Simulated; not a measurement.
# Bands of TiS₂ along high-symmetry lines

TiS₂ (space group P3̄m1, No. 164), with a = 3.412 Å and c = 5.695 Å. The plot shows bands computed with r²SCAN and spin–orbit coupling (a plane-wave cutoff of 500 eV and 15 × 15 × 8 k-points). Dots are the computed points. Zero is the top of the valence band.

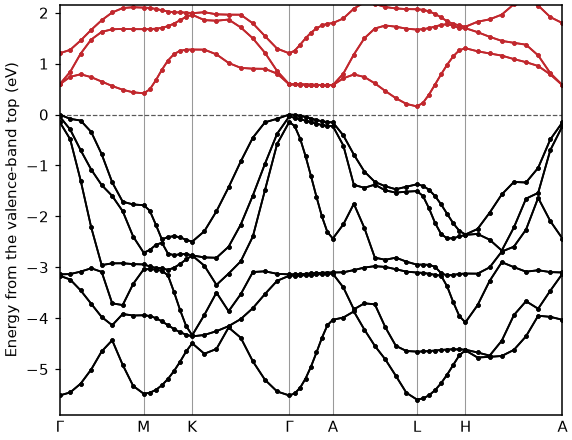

Along this path the valence-band top lies at Γ and the conduction-band bottom at L. That makes an indirect gap of 0.16 eV. Vertical transitions start at 0.59 eV, at Γ. The uppermost set of filled bands, six in number, spans 5.6 eV on these lines.

```
point  highest filled (eV)  lowest empty (eV)  difference (eV)
    Γ                 0.00               0.59             0.59
    M                −1.78               0.42             2.20
    K                −2.50               1.28             3.77
    A                −0.15               0.58             0.73
    L                −1.37               0.16             1.53
    H                −2.36               1.30             3.66
```

Measured cost of the runs behind these results (r2SCAN, spin-orbit, TiS2, 3 atoms, k-mesh 15×15×8, cutoff 500 eV), all on 4 threads of Arm Neoverse V2, shared host:

| run | dense mesh | wall time |
| --- | --- | --- |
| SCF | – | 45 s |
| SCF, dense-mesh levels and bands, from a saved state | 18×18×8 | 94 s |
